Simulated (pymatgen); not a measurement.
# X-ray and neutron powder patterns of Co₂NiS₄

Co₂NiS₄, cubic, space group Fd3̄m (No. 227); a = 9.291 Å (computed by DFT). The two patterns below are simulations from the same structure, for Mo Kα radiation (0.7107 Å) and neutrons of 1.1545 Å (without magnetic scattering). The axis Q = 4π sin θ/λ doesn’t depend on the wavelength, so lines of the same planes stand at the same place.

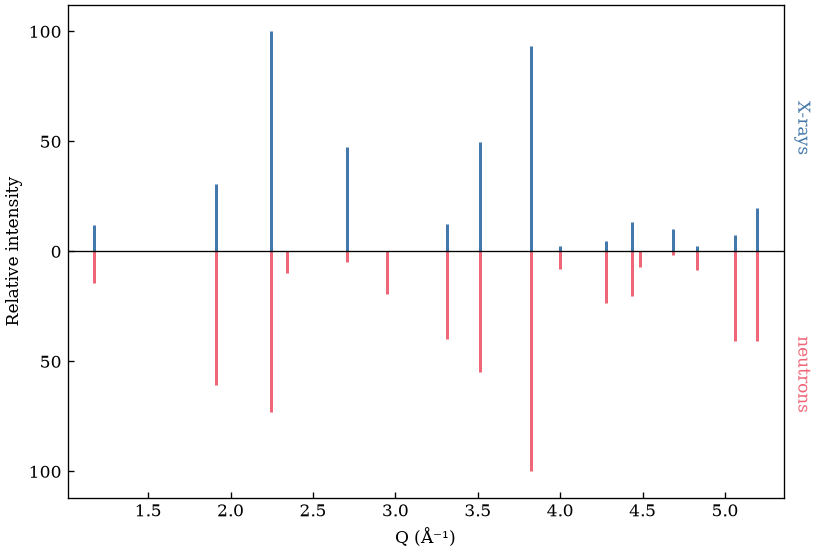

In the range that both cover, (311) (d = 2.801 Å) is the strongest line with X-rays and (440) (d = 1.643 Å) with neutrons. (642) goes from 7 % with X-rays to 41 % with neutrons. (400) goes from 47 % with X-rays to 5 % with neutrons. X-rays scatter from electrons, so Ni with 28 of them outweighs S with 16, and the atoms' scattering falls off towards high Q. Neutrons scatter from nuclei, without such a fall-off, and with scattering lengths that have nothing to do with the number of electrons: 10.3 fm for Ni, 2.5 fm for Co and 2.8 fm for S. Both patterns are scaled to their strongest line in the range shown; lines under about 0.5 % are missing.

Run times and hardware (pymatgen, Co2NiS4), all on 1 thread of Arm Neoverse V1, shared host:

| run | wall time |
| --- | --- |
| X-ray powder pattern | 1.6 s |
| neutron powder pattern | 1.6 s |
